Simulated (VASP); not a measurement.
# Run report: AlNi₃, single-point calculation (part 1 of 2)

- system: AlNi₃ (4 atoms in the cell)
- method: Kohn-Sham DFT of a periodic cell, PBE, VASP PAW PBE potentials, recommended, spin-polarised (VASP 6.6.1)

The structure derives from a Materials Project entry. It belongs to a series of runs on one base structure; here: spin_order = ferromagnetic start, larger moments.

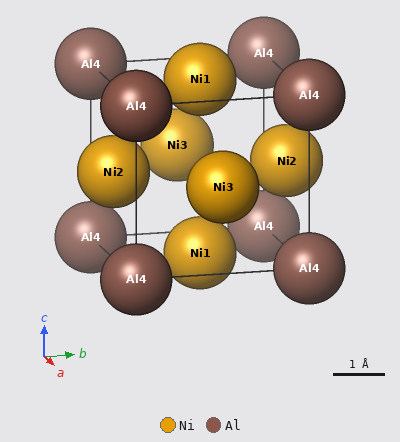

*The structure (spheres-only view of the cell of the calculation, seen slightly off an axis; atoms are numbered from 1 in the order of the input).*

### INCAR
```
PREC = Accurate ; ENCUT = 520
EDIFF = 1E-6 ; ISMEAR = -1
SIGMA = 0.05 ; LREAL = False
LASPH = True ; NELM = 100
ALGO = Normal ; ISIF = 2
LWAVE = False ; LCHARG = True
ISPIN = 2 ; MAGMOM = 2.5 2.5 2.5 0
LORBIT = 11 ; LMAXMIX = 4
GGA = PE ; LELF = True
LVHAR = True
```

### KPOINTS
```
regular mesh
0
Gamma
  8 8 8
```

### POSCAR
```
AlNi3
1.0
    3.5230547267      0.0000000000      0.0000000000
    0.0000000000      3.5230547267      0.0000000000
    0.0000000000      0.0000000000      3.5230547267
Ni Al
3 1
Direct
    0.5000000000      0.5000000000      0.0000000000
    0.5000000000      0.0000000000      0.5000000000
    0.0000000000      0.5000000000      0.5000000000
    0.0000000000      0.0000000000      0.0000000000
```

Machine: 1 thread of AMD EPYC (Zen 3), 192 GiB of memory available, shared host.

Launch command:
```bash
cat potpaw_PBE.64/Ni/POTCAR potpaw_PBE.64/Al/POTCAR > POTCAR
mpirun -np 1 vasp_std > vasp.out
```

### OSZICAR
```
N       E                     dE             d eps       ncg     rms          rms(c)
DAV:   1     0.189765610213E+03    0.18977E+03   -0.14659E+04  3384   0.179E+03
DAV:   2    -0.149435825153E+02   -0.20471E+03   -0.19381E+03  3368   0.323E+02
DAV:   3    -0.242274589958E+02   -0.92839E+01   -0.89642E+01  4080   0.936E+01
DAV:   4    -0.243637274365E+02   -0.13627E+00   -0.13620E+00  4072   0.996E+00
DAV:   5    -0.243683592016E+02   -0.46318E-02   -0.46316E-02  4384   0.168E+00    0.247E+01
DAV:   6    -0.267896305587E+02   -0.24213E+01   -0.50206E+01  3888   0.121E+02    0.227E+01
DAV:   7    -0.219236758715E+02    0.48660E+01   -0.15906E+01  3896   0.671E+01    0.277E+00
DAV:   8    -0.219003239029E+02    0.23352E-01   -0.33443E-01  3792   0.493E+00    0.163E+00
DAV:   9    -0.218765904352E+02    0.23733E-01   -0.25184E-02  4592   0.229E+00    0.939E-01
DAV:  10    -0.218721099398E+02    0.44805E-02   -0.38991E-03  4440   0.772E-01    0.183E-01
DAV:  11    -0.218720312968E+02    0.78643E-04   -0.38856E-04  4400   0.294E-01    0.123E-01
DAV:  12    -0.218720196819E+02    0.11615E-04   -0.10391E-04  4296   0.139E-01    0.481E-02
DAV:  13    -0.218720205523E+02   -0.87037E-06   -0.28970E-05  4240   0.631E-02    0.175E-02
DAV:  14    -0.218720202259E+02    0.32644E-06   -0.28113E-06  3192   0.224E-02
   1 F= -.21872020E+02 E0= -.21857040E+02  d E =-.299603E-01  mag=     0.6682
```

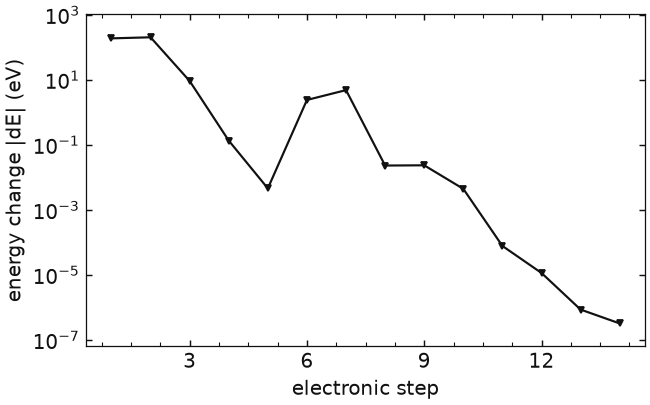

*Convergence of the self-consistent field: energy change |dE| against the electronic step.*

It takes 14 electronic steps. The density is held fixed in the first few steps, and dE rises again when its update begins.

### Parts of OUTCAR
```
PREC = Accurate
   ENCUT = 520
   EDIFF = 1E-6
   ISMEAR = -1
   LREAL = False
   LASPH = True
   NELM = 100
   ISIF = 2
   ISPIN = 2
   LORBIT = 11
   GGA = PE

 ion  position               nearest neighbor table
   1  0.500  0.500  0.000-   2 2.49   3 2.49   4 2.49   2 2.49   3 2.49   2 2.49   4 2.49   2 2.49
                             3 2.49   4 2.49   3 2.49   4 2.49
   2  0.500  0.000  0.500-   1 2.49   3 2.49   4 2.49   1 2.49   4 2.49   1 2.49   3 2.49   1 2.49
                             3 2.49   4 2.49   4 2.49   3 2.49
   3  0.000  0.500  0.500-   1 2.49   2 2.49   4 2.49   1 2.49   4 2.49   2 2.49   4 2.49   4 2.49
                             1 2.49   2 2.49   1 2.49   2 2.49
   4  0.000  0.000  0.000-   1 2.49   2 2.49   3 2.49   2 2.49   3 2.49   1 2.49   3 2.49   3 2.49
                             1 2.49   2 2.49   2 2.49   1 2.49

  LATTYP: Found a simple cubic cell.
 ALAT       =     3.5230547267

  Lattice vectors:

 A1 = (   3.5230547267,   0.0000000000,   0.0000000000)
 A2 = (   0.0000000000,   3.5230547267,   0.0000000000)
 A3 = (   0.0000000000,   0.0000000000,   3.5230547267)

Analysis of symmetry for initial positions (statically):
=====================================================================
 Subroutine PRICEL returns:
 Original cell was already a primitive cell.

 Routine SETGRP: Setting up the symmetry group for a
 simple cubic supercell.

 Subroutine GETGRP returns: Found 48 space group operations
 (whereof 48 operations were pure point group operations)
 out of a pool of 48 trial point group operations.

The static configuration has the point symmetry O_h .

Analysis of symmetry for dynamics (positions and initial velocities):
=====================================================================
 Subroutine PRICEL returns:
 Original cell was already a primitive cell.

 Routine SETGRP: Setting up the symmetry group for a
 simple cubic supercell.

 Subroutine GETGRP returns: Found 48 space group operations
 (whereof 48 operations were pure point group operations)
 out of a pool of 48 trial point group operations.

The dynamic configuration has the point symmetry O_h .

Analysis of structural, dynamic, and magnetic symmetry:
=====================================================================
 Subroutine PRICEL returns:
 Original cell was already a primitive cell.

 Routine SETGRP: Setting up the symmetry group for a
 simple cubic supercell.

 Subroutine GETGRP returns: Found 48 space group operations
 (whereof 48 operations were pure point group operations)
 out of a pool of 48 trial point group operations.

The overall configuration has the point symmetry O_h .

 Subroutine INISYM returns: Found 48 space group operations
 (whereof 48 operations are pure point group operations),
 and found     1 'primitive' translations

----------------------------------------------------------------------------------------

                                     Primitive cell

  volume of cell :      43.7279

  direct lattice vectors                    reciprocal lattice vectors
     3.523054727  0.000000000  0.000000000     0.283844583  0.000000000  0.000000000
     0.000000000  3.523054727  0.000000000     0.000000000  0.283844583  0.000000000
     0.000000000  0.000000000  3.523054727     0.000000000  0.000000000  0.283844583

  length of vectors
     3.523054727  3.523054727  3.523054727     0.283844583  0.283844583  0.283844583

  position of ions in fractional coordinates (direct lattice)
     0.500000000  0.500000000  0.000000000
     0.500000000  0.000000000  0.500000000
     0.000000000  0.500000000  0.500000000
     0.000000000  0.000000000  0.000000000

  ion indices of the primitive-cell ions
   primitive index   ion index
                 1           1
                 2           2
                 3           3
                 4           4

----------------------------------------------------------------------------------------

 KPOINTS: regular mesh

Automatic generation of k-mesh.
 Grid dimensions read from file:
 generate k-points for:    8    8    8

 Generating k-lattice:

  Cartesian coordinates                     Fractional coordinates (reciprocal lattice)
     0.035480573  0.000000000  0.000000000     0.125000000  0.000000000  0.000000000
     0.000000000  0.035480573  0.000000000     0.000000000  0.125000000  0.000000000
     0.000000000  0.000000000  0.035480573     0.000000000  0.000000000  0.125000000

  Length of vectors
     0.035480573  0.035480573  0.035480573

  Shift w.r.t. Gamma in fractional coordinates (k-lattice)
     0.000000000  0.000000000  0.000000000

 Subroutine IBZKPT returns following result:
 ===========================================

 Found     35 irreducible k-points:

 Following reciprocal coordinates:
            Coordinates               Weight
  0.000000  0.000000  0.000000      1.000000
  0.125000  0.000000  0.000000      6.000000
  0.250000  0.000000  0.000000      6.000000
  0.375000  0.000000  0.000000      6.000000
  0.500000  0.000000  0.000000      3.000000
  0.125000  0.125000  0.000000     12.000000
  0.250000  0.125000  0.000000     24.000000
  0.375000  0.125000  0.000000     24.000000
  0.500000  0.125000  0.000000     12.000000
  0.250000  0.250000  0.000000     12.000000
  0.375000  0.250000  0.000000     24.000000
  0.500000  0.250000  0.000000     12.000000
  0.375000  0.375000  0.000000     12.000000
  0.500000  0.375000  0.000000     12.000000
  0.500000  0.500000  0.000000      3.000000
  0.125000  0.125000  0.125000      8.000000
  0.250000  0.125000  0.125000     24.000000
  0.375000  0.125000  0.125000     24.000000
  0.500000  0.125000  0.125000     12.000000
  0.250000  0.250000  0.125000     24.000000
  0.375000  0.250000  0.125000     48.000000
  0.500000  0.250000  0.125000     24.000000
  0.375000  0.375000  0.125000     24.000000
  0.500000  0.375000  0.125000     24.000000
 [... further k-points ...]
   k-points           NKPTS =     35   k-points in BZ     NKDIM =     35   number of bands    NBANDS=     24
   number of dos      NEDOS =    301   number of ions     NIONS =      4
   total plane-waves  NPLWV =  21952
   dimension x,y,z NGX =    28 NGY =   28 NGZ =   28
   dimension x,y,z NGXF=    56 NGYF=   56 NGZF=   56
   ions per type =               3   1
   NGX,Y,Z   is equivalent  to a cutoff of  13.21, 13.21, 13.21 a.u.
   NGXF,Y,Z  is equivalent  to a cutoff of  26.43, 26.43, 26.43 a.u.
 SYSTEM =  unknown system
   PREC   = accura    normal or accurate (medium, high low for compatibility)
   ISTART =      0    job   : 0-new  1-cont  2-samecut
   ICHARG =      2    charge: 1-file 2-atom 10-const
   ISPIN  =      2    spin polarized calculation?
   LNONCOLLINEAR =      F non collinear calculations
   LSORBIT =      F    spin-orbit coupling
   LASPH  =      T    aspherical Exc in radial PAW
   ENCUT  =  520.0 eV  38.22 Ry    6.18 a.u.   6.55  6.55  6.55*2*pi/ulx,y,z
   NELM   =    100;   NELMIN=  2; NELMDL= -5     # of ELM steps
   EDIFF  = 0.1E-05   stopping-criterion for ELM
   LREAL  =      F    real-space projection
   EDIFFG = 0.1E-04   stopping-criterion for IOM
   NSW    =      0    number of steps for IOM
   IBRION =     -1    ionic relax: 0-MD 1-quasi-New 2-CG
   NFREE  =      0    steps in history (QN), initial steepest desc. (CG)
   ISIF   =      2    stress and relaxation
   ISYM   =      2    0-nonsym 1-usesym 2-fastsym
   POTIM  = 0.5000    time-step for ionic-motion
   TEBEG  =    0.0;   TEEND  =   0.0 temperature during run
   PSTRESS=    0.0 pullay stress
   NELECT =      33.0000    total number of electrons
   NUPDOWN=      -1.0000    fix difference up-down
   EMIN   =  10.00;   EMAX   =-10.00  energy-range for DOS
   EFERMI =   0.00;   METHOD = LEGACY
   ISMEAR =    -1;   SIGMA  =   0.05  broadening in eV -4-tet -1-fermi 0-gaus
   EFERMI_NEDOS =   21; number of points for ismear=-14 and -15
   IALGO  =     38    algorithm
   IMIX   =      4    mixing-type and parameters
     AMIX     =   0.40;   BMIX     =  1.00
     AMIX_MAG =   1.60;   BMIX_MAG =  1.00
  volume/ion in A,a.u.               =      10.93        73.77
  Fermi-wavevector in a.u.,A,eV,Ry     =   1.490482  2.816603 30.225843  2.221537
  Thomas-Fermi vector in A             =   2.603258
   LORBIT       =     11    0 simple, 1 ext, 2 COOP (PROOUT), +10 PAW based schemes
   GGA     = PE    functional components
   LHFCALC =     F    Hartree Fock is set to
   AEXX    =    0.0000 exact exchange contribution
   IVDW    =     0    specifies the selected vdW correction
   LEPSILON=     F    determine dielectric tensor
   LRPA    =     F    only Hartree local field effects (RPA)
 spin polarized calculation
  energy-cutoff  :      520.00
  volume of cell :       43.73
 maximum number of plane-waves:      1208
 NGX is ok and might be reduce to    28
   NGX = 13   NGY = 13   NGZ = 13

 number of electron      32.9999980 magnetization       0.6687459

 Free energy of the ion-electron system (eV)
  ---------------------------------------------------
  ext. energy  EPLUGINS =         0.00000000
  ---------------------------------------------------
  free energy    TOTEN  =       -21.87202023 eV

  energy without entropy =      -21.84205994  energy(sigma->0) =      -21.85704008

 E-fermi :   9.9301     XC(G=0): -12.8539     alpha+bet :-17.9017

 val. band max:        9.9279783107   @ k =   0.5000   0.5000   0.3750
 cond. band min:       9.9304283361   @ k =   0.2500   0.1250   0.1250
 fundamental gap:      0.0024500254
 Fermi energy:         9.9301142356

 spin component 1

 k-point     1 :       0.0000    0.0000    0.0000
  band No.  band energies     occupation
      1      -0.2368      1.00000
      2       5.4564      1.00000
      3       6.1447      1.00000
      4       6.1447      1.00000
      5       6.5139      1.00000
      6       6.5139      1.00000
      7       6.5139      1.00000
      8       8.5096      1.00000
      9       8.5096      1.00000
     10       8.5096      1.00000
     11       9.3626      0.99999
     12       9.3626      0.99999
     13       9.6771      0.99369
     14       9.8745      0.75261
     15       9.8745      0.75261
     16       9.8745      0.75260
     17      10.8088      0.00000
     18      10.8088      0.00000
     19      10.8088      0.00000
     20      16.6588      0.00000
     21      16.6588      0.00000
     22      17.5078      0.00000
     23      22.4249      0.00000
     24      22.4249      0.00000
```
